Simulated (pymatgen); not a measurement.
# Ba₂ZnN₂ seen with X-rays and with neutrons

Ba₂ZnN₂ (space group I4/mmm, No. 139), a = 4.152 Å and c = 13.055 Å. The two patterns below are simulations from the same structure, for Cu Kα radiation (1.5418 Å) and neutrons of 1.1545 Å (without magnetic scattering). The axis d doesn’t depend on the wavelength, so lines of the same planes stand at the same place.

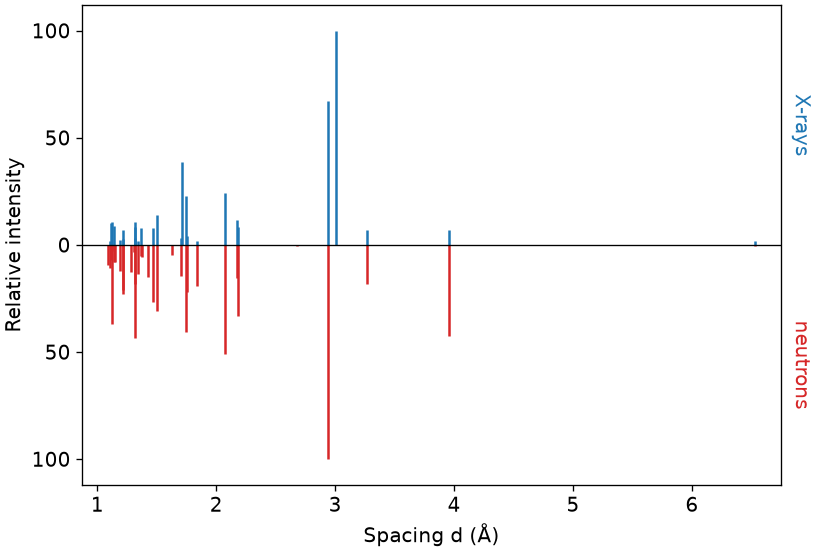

In the range that both cover, (103) (d = 3.004 Å) is the strongest line with X-rays and (110) (d = 2.936 Å) with neutrons. (101) goes from 7 % with X-rays to 42 % with neutrons. X-rays scatter from electrons, so Ba with 56 of them outweighs N with 7, and the atoms' scattering falls off towards small d. Neutrons scatter from nuclei, without such a fall-off, and with scattering lengths that have nothing to do with the number of electrons: 5.1 fm for Ba, 5.7 fm for Zn and 9.4 fm for N. Both patterns are scaled to their strongest line in the range shown; lines under about 1 % are missing.

Wall times of the underlying runs (pymatgen, Ba2ZnN2), all on 1 thread of AMD EPYC 9R14 (Zen 4), shared host:

| run | wall time |
| --- | --- |
| X-ray powder pattern | 2.4 s |
| neutron powder pattern | 1.9 s |
